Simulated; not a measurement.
# HfPbO3 (Pm-3m): a soft mode frozen in, part 3 of 3

Which phase does HfPbO3 (Pm-3m) fall into along its unstable mode, and how much energy does it gain?

DFT PBEsol, scalar-relativistic, plane waves, PAW; PAW set soft_1.

So far. Step 5 (Energy along the mode, all amplitudes (two of the runs …): The lowest of the steps tried is at 0.32 Å, 23.9 meV/atom below the parent; the bottom of the well need not coincide with a step. Step 7 (The new phase in its own primitive cell): The largest force component left is 0.59 meV/Å and the pressure is 0.000 GPa, within the tolerances set. The cell now holds 14.25 Å³/atom. The relaxed cell has a = 5.833, c = 7.254 Å (conventional setting).

### Step 8. Modes of the new phase, k-mesh 6×6×6

A relaxed structure may still be a saddle point, so its zone-centre modes are computed. The response to a homogeneous field gives the Born charges and the dielectric tensor, and its change with displacement the Raman tensors.

Input file input.yaml:

```yaml
crystal:
  lattice:
    - [2.9163613971, 1.6837620377, 2.4179400631]
    - [-2.9163613971, 1.6837620377, 2.4179400631]
    - [0.0, -3.3675240753, 2.4179400631]
  atoms:
    - { symbol: Hf, position: [0.4843397694, 0.4843397694, 0.4843397694] }
    - { symbol: Pb, position: [0.0338179414, 0.0338179414, 0.0338179414] }
    - { symbol: O, position: [0.4462182685, 0.4462182685, 0.9701384663] }
    - { symbol: O, position: [0.9701384663, 0.4462182685, 0.4462182685] }
    - { symbol: O, position: [0.4462182685, 0.9701384663, 0.4462182685] }
kpoints:
  mp_grid: { grid: [6, 6, 6] }
hamiltonian:
  xc: pbesol
  pseudopotentials: { kind: paw, paw: { folder: soft_1 }, xc_functional: pbe }
scf:
  occupations: { method: fixed }
output:
  eigenvalues: true
phonons:
  method: dfpt
  dielectric: true
  rigid_motions: translations
  raman: true
```

Started as:

```console
> dft run input.yaml --threads 4 --pin off --max-ram 10240MiB --backend cpu --events-out ev --progress --plain --runs-dir out
```

Numbers of over 12 decimals in the logs are rounded to 6 here.

The log of the run:

```text
[...]
Crystal: 5 atoms, lattice volume = 71.239 Å³
Basis set: ecut = 420 eV, 1359 PW (Γ), exchange–correlation on 60×60×60 points (8 copies of the dense FFT grid, shifted against one another)
Bands: 35, of which v1, the nominal top of the filled ones, is band 29 counted from 1 (28 counted from 0)
Symmetry: 6 space group operations
k-points: 112 of 216 (irreducible under 1 space group operation, time reversal used)
[...]
SCF iter   1: F=—  HF=-29046.832225 eV  |F-HF|=—  |Δ(HF+E_count)|=         —  Δρ=9.10e-2  dr2=8.76e0  ethr=3.10e-3  ⟨swp⟩=4.8  Hψ=12525  notcnv=0  defer=379
[...]
SCF iter  12: F=-29043.658592 eV  HF=-29043.658592 eV  |F-HF|=2.91e-11  |Δ(HF+E_count)|=  5.82e-11  Δρ=3.09e-7  dr2=6.75e-11  ethr=1.00e-12  ⟨swp⟩=13.0  Hψ=30410  notcnv=0
SCF 1 converged in 12 iterations: F = -29043.658592 eV  dr2 = 6.75e-11
[...]
NSCF: frozen V_eff on 6 k-points
[...]
Bands: 30, of which v1, the nominal top of the filled ones, is band 29 counted from 1 (28 counted from 0)
k-points: 110
[...]
Eigensolver: Dense (110 Hₖ)
SCF iter   1: F=—  HF=-29043.637194 eV  |F-HF|=—  |Δ(HF+E_count)|=         —  Δρ=3.43e-4  dr2=1.45e-5  ethr=1.00e-1
[...]
SCF iter   7: F=-29043.637191 eV  HF=-29043.637191 eV  |F-HF|=2.55e-11  |Δ(HF+E_count)|=  1.46e-11  Δρ=1.91e-7  dr2=3.73e-11  ethr=1.00e-12
SCF 1 converged in 7 iterations: F = -29043.637191 eV  dr2 = 3.73e-11
[...]
WARN: field response: ε∞ stands inside a basis, on 10×10×10 points; the force constants stand on the 6×6×6 k-mesh, whose period is 12.93 times the interband length at k = (0.0000, 0.0000, -0.5000), direct gap 2.976 eV, under 14: take them and everything formed from them as unconverged, and compare with a denser kpoints.mp_grid
SCF converged after 12 iterations
Free energy (F): -29043.658592 eV
[...]
Internal energy: -29043.658592 eV  (E = F + TS)
E sigma→0 (E₀):  -29043.658592 eV
Fermi energy:    10.691578 eV
[...]
--- Band table (eV; the first three rows and the last of 112) ---
  k-point 0: bands = [... 25 lower, 9.6285, 9.6541, 9.9715, 9.9715, 14.9499, 14.9499, 15.3151, 16.8286, ... 2 higher]
  k-point 1: bands = [... 25 lower, 9.4777, 9.4942, 9.8868, 9.9711, 15.0211, 15.3920, 15.4482, 16.0268, ... 2 higher]
  k-point 2: bands = [... 25 lower, 9.2250, 9.6326, 9.9921, 10.1829, 14.4723, 15.1505, 16.0535, 16.0851, ... 2 higher]
  k-point 111: bands = [... 25 lower, 7.4886, 10.3590, 10.3590, 10.5519, 16.9284, 16.9284, 17.1684, 17.9028, ... 2 higher]
[...]
k mesh reduced under 1 symmetry operation, with k and −k counted as one. Each operation leaves every solved perturbation unchanged. A smaller set is not considered because the run solves the response to a homogeneous field
  ASR residual: 1.565e-4 → 0.000e0 eV/Å²; symmetrization residual: 1.245e-5 eV/Å²
  ASR residual per site (eV/Å²): 8.20e-5 1.57e-4 4.44e-5 4.20e-5 4.20e-5
[...]
ε∞ (high-frequency dielectric tensor):
        5.980207    -0.000000     0.000000
       -0.000000     5.980207    -0.000000
        0.000000    -0.000000     5.764441
  ε⁰ (static dielectric tensor: ions relaxed, cell fixed):
       61.806819    -0.000000     0.000000
       -0.000000    61.806819    -0.000000
        0.000000    -0.000000    24.034022
  ε⁰ − ε∞ (ionic part):
       55.826611    -0.000000     0.000000
       -0.000000    55.826611    -0.000000
        0.000000    -0.000000    18.269581
[...]
Born effective charges Z* (e; rows j = field, columns β = displacement):
    site 0:
         5.69366   -0.00000    0.00000
        -0.00000    5.69366   -0.00000
         0.00000   -0.00000    5.33392
    site 1:
         3.39594   -0.00000    0.00000
        -0.00000    3.39594   -0.00000
         0.00000   -0.00000    3.35918
    site 2:
        -2.06123   -0.00000    0.00000
        -0.00000   -3.99850    0.80573
         0.00000    0.84571   -2.89770
    site 3:
        -3.51418   -0.83886   -0.69778
        -0.83886   -2.54555   -0.40286
        -0.73241   -0.42285   -2.89770
    site 4:
        -3.51418    0.83886    0.69778
         0.83886   -2.54555   -0.40286
         0.73241   -0.42285   -2.89770
  Z* charge neutrality: 1.921e-3 e pre-enforcement
[...]
optical modes at Γ without the LO–TO term, one row a degenerate level:
      ω (cm⁻¹)  modes    IR ((D/Å)²/amu)  static Raman (Å⁴/amu)  depolarisation
         72.00      2            11.4808                11.4737           0.750
        117.99      1             0.5893                40.1782           0.001
        166.45      1             0.0000                 0.0000               —
        189.31      2            47.3035                 9.0340           0.750
        244.41      1            31.7104               122.1752           0.019
        267.51      2             4.0651                25.8856           0.750
        528.22      2            38.4523                45.3024           0.750
        570.36      1            12.0526                76.0824           0.335
  optical modes at Γ + LO–TO along q̂ = [1.0000, 0.0000, 0.0000]:
      ω (cm⁻¹)  modes    IR ((D/Å)²/amu)  static Raman (Å⁴/amu)  depolarisation
         72.00      1             5.7404                 5.7369           0.750
         99.52      1             0.1359                 2.8965           0.750
        117.99      1             0.5893                40.1782           0.001
        166.45      1             0.0000                 0.0000               —
        189.31      1            23.6517                 4.5170           0.750
        244.41      1            31.7104               122.1752           0.019
        260.39      1             0.2362                16.6295           0.750
        267.51      1             2.0326                12.9428           0.750
        361.54      1             8.9722                 3.8115           0.750
        528.22      1            19.2262                22.6512           0.750
        570.36      1            12.0526                76.0824           0.335
        660.88      1            41.3066                20.4404           0.750
  optical modes at Γ + LO–TO along q̂ = [0.0000, 1.0000, 0.0000]:
      ω (cm⁻¹)  modes    IR ((D/Å)²/amu)  static Raman (Å⁴/amu)  depolarisation
         72.00      1             5.7404                 5.7369           0.750
         99.52      1             0.1359                 2.8965           0.750
        117.99      1             0.5893                40.1782           0.001
        166.45      1             0.0000                 0.0000               —
        189.31      1            23.6517                 4.5170           0.750
        244.41      1            31.7104               122.1752           0.019
        260.39      1             0.2362                16.6295           0.750
        267.51      1             2.0326                12.9428           0.750
        361.54      1             8.9722                 3.8115           0.750
        528.22      1            19.2262                22.6512           0.750
        570.36      1            12.0526                76.0824           0.335
        660.88      1            41.3066                20.4404           0.750
  optical modes at Γ + LO–TO along q̂ = [0.0000, 0.0000, 1.0000]:
      ω (cm⁻¹)  modes    IR ((D/Å)²/amu)  static Raman (Å⁴/amu)  depolarisation
         72.00      2            11.4808                11.4737           0.750
        120.64      1             0.0248                25.9452           0.008
        166.45      1             0.0000                 0.0000               —
        189.31      2            47.3035                 9.0340           0.750
        267.51      2             4.0651                25.8856           0.750
        420.81      1            12.9004                33.3650           0.017
        528.22      2            38.4523                45.3024           0.750
        661.58      1            31.4271                88.7396           0.262
```

Run time: 11 min. Hardware: 4 threads of Arm Neoverse V1, shared host; peak memory 2.5 GiB; 45 min of CPU time.

This step gave:

```yaml
sum_rule_residual_before_enforcement: 1.57e-4 eV/Å²
miss_of_the_charge_sum_rule: 0.001921 e
estimated_error_of_the_dielectric_tensor: 0.01642
estimated_error_of_the_born_charges: 0.02793 e
point_group: 3m
highest_optical_mode_at_the_zone_centre_no_lo_to_term: 570.4 cm⁻¹
lowest_optical_zone_centre_mode: 72 cm⁻¹
mean_high_frequency_dielectric_constant: 5.908
largest_born_charge_third_of_the_trace: 5.574 e
mean_static_dielectric_constant: 49.22
top_of_the_zone_centre_spectrum_with_the_field: 661.6 cm⁻¹
```

Without the LO-TO term. Patterns of degenerate modes are one choice out of their space. The modes at Γ (shares of kinetic energy by element, %):

```
mode  frequency (cm⁻¹)  symmetry  Hf %  Pb %  O %
   1               0.0  acoustic    41    48   11
   2               0.0  acoustic    41    48   11
   3               0.0  acoustic    41    48   11
   4              72.0         E    28    50   22
   5              72.0         E    28    50   22
   6             118.0        A1    45    51    4
   7             166.4        A2     0     0  100
   8             189.3         E    29     2   69
   9             189.3         E    29     2   69
  10             244.4        A1    12     1   87
  11             267.5         E     0     0  100
  12             267.5         E     0     0  100
  13             528.2         E     2     0   98
  14             528.2         E     2     0   98
  15             570.4        A1     2     0   98
```

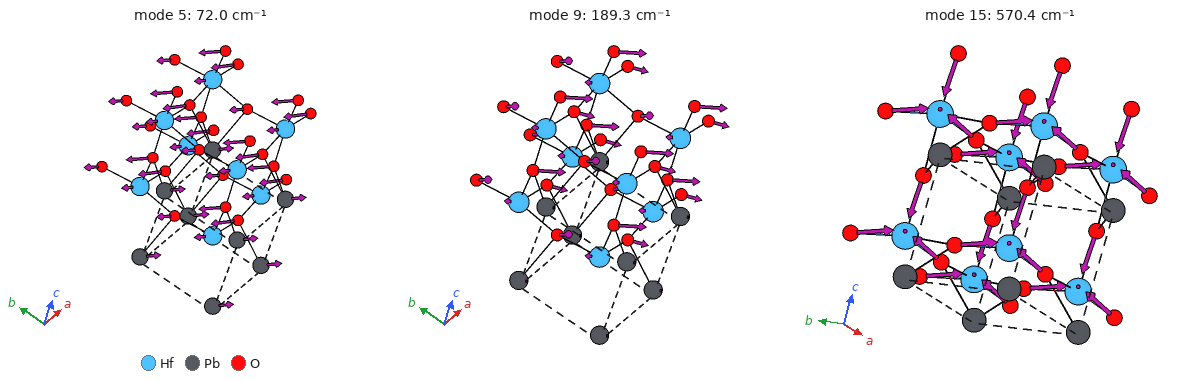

Displacement patterns of modes 5, 9 and 15 at Γ; arrows are exaggerated. Bonds to atoms that aren't drawn are left out. 2×2×2 cells are drawn.

Optical modes at the zone centre, without and with the macroscopic field of the longitudinal modes; each column is sorted by frequency, so a row need not hold one and the same mode. Modes with and without the field, by row:

```
rank among optical modes  no field (cm⁻¹)  q along (1, 0, 0) (cm⁻¹)  q along (0, 0, 1) (cm⁻¹)
                       1               72                        72                        72
                       2               72                      99.5                        72
                       3              118                       118                     120.6
                       4            166.4                     166.4                     166.4
                       5            189.3                     189.3                     189.3
                       6            189.3                     244.4                     189.3
                       7            244.4                     260.4                     267.5
                       8            267.5                     267.5                     267.5
                       9            267.5                     361.5                     420.8
                      10            528.2                     528.2                     528.2
                      11            528.2                     570.4                     528.2
                      12            570.4                     660.9                     661.6
```

Born charge (rows field, columns displacement) (e), principal values of the symmetric part by kind of site:

```
atom  atoms with these values    low  middle   high   mean
 Hf1                        1   5.33    5.69   5.69   5.57
 Pb2                        1   3.36    3.40   3.40   3.38
  O3                        3  -4.44   -2.46  -2.06  -2.99
```

In full for O3:

```
-2.06  0.00  0.00
 0.00 -4.00  0.81
 0.00  0.85 -2.90
```

High-frequency dielectric tensor:

```
5.98 0.00 0.00
0.00 5.98 0.00
0.00 0.00 5.76
```

Static dielectric tensor (ions relaxed, fixed cell):

```
61.81  0.00  0.00
 0.00 61.81  0.00
 0.00  0.00 24.03
```

Transverse modes. Lines of the infrared spectrum (strongest = 100):

```
position (cm⁻¹)  label  relative intensity
             72      E                  24
            118     A1                 1.2
            166     A2                 0.0
            189      E                 100
            244     A1                  67
            268      E                 8.6
            528      E                  81
            570     A1                  25
```

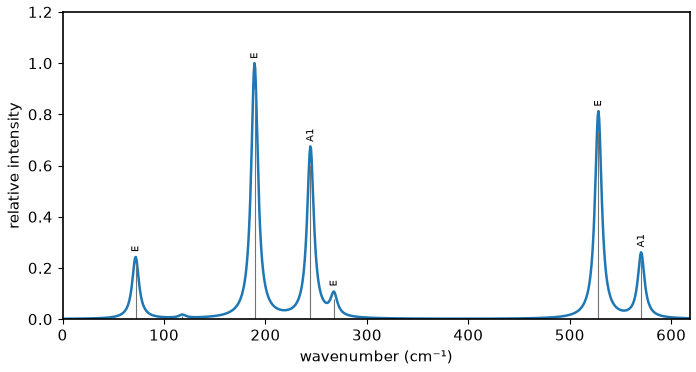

The infrared spectrum, broadened with Lorentzians of width 8 cm⁻¹; bars mark the lines.

Activity x (w_L - w)^4 (n + 1)/w, 532 nm, 300 K; modes without the macroscopic field alone. Raman lines, with heights relative to the strongest:

```
position (cm⁻¹)  label  relative intensity
             72      E                  70
            118     A1                 100
            166     A2                 0.0
            189      E                  10
            244     A1                  89
            268      E                  16
            528      E                  11
            570     A1                  16
```

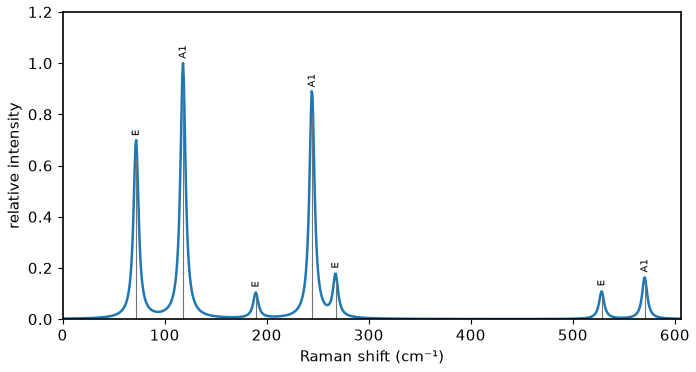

The Raman spectrum, broadened with Lorentzians of width 6 cm⁻¹; bars mark the lines.

Before it was imposed, the acoustic sum rule was missed by 1.6e-4 eV/Å² and the charge sum rule by 0.0019 e. Small misses are needed for a sound result but don't prove that mesh and cutoff are converged. The lowest optical mode is real, 72.0 cm⁻¹.

The log warns of the k mesh: “the force constants stand on the 6×6×6 k-mesh, whose period is 12.93 times the interband length at k = (0.0000, 0.0000, -0.5000), direct gap 2.976 eV, under 14: take them and everything formed from them as unconverged”.

### Step 9. Summary of results

```
unstable mode of the parent                                                      : q = (0, 0, 0), 119i cm⁻¹
depth at the lowest point sampled                                                : 23.9 meV/atom
largest atomic shift at that point                                               : 0.32 Å
space group reached (within 0.01 Å)                                              : R3m
energy gained over the parent (first relaxation, on the mesh of the frozen mode) : 37.5 meV/atom
volume per atom, phase reached                                                   : 14.2 Å³
gap on the k-mesh, phase reached                                                 : 2.98 eV
lowest optical zone-centre mode, phase reached                                   : 72.0 cm⁻¹
highest optical mode at the zone centre (no LO-TO term), phase reached           : 570 cm⁻¹
```

In words: Along this mode the structure falls into R3m, 37.5 meV/atom below the parent. At the parent's cell the well is 23.90 meV/atom deep on the steps tried, with its lowest point at a shift of 0.32 Å. Relaxing atoms and cell changes the gain by +13.60 meV/atom against the lowest step (energies at zero smearing). The new phase has no imaginary mode at the zone centre of its cell; other wavevectors were not checked. Of the 3 patterns followed to their end from this parent, this one reaches the lowest energy. Each path keeps the symmetry of its pattern, so a lower phase may lie along a pattern not tried. With the field response the log warns that the k mesh is coarse for the force constants too, so the frequencies may not be converged. Spin-orbit coupling is left out, which can matter for the heavy elements here. The PAW files were made for PBE and serve the other functionals too.

[Logs are printed without paths, hosts, clocks, repeated set-up lines and the standing remarks that a program may print on its own settings, such as how far it seeks lower states.]

[Hosts, paths, dates, database ids (printed as entryN), source tags and the programs' standing remarks are cut or masked in the printed files.]
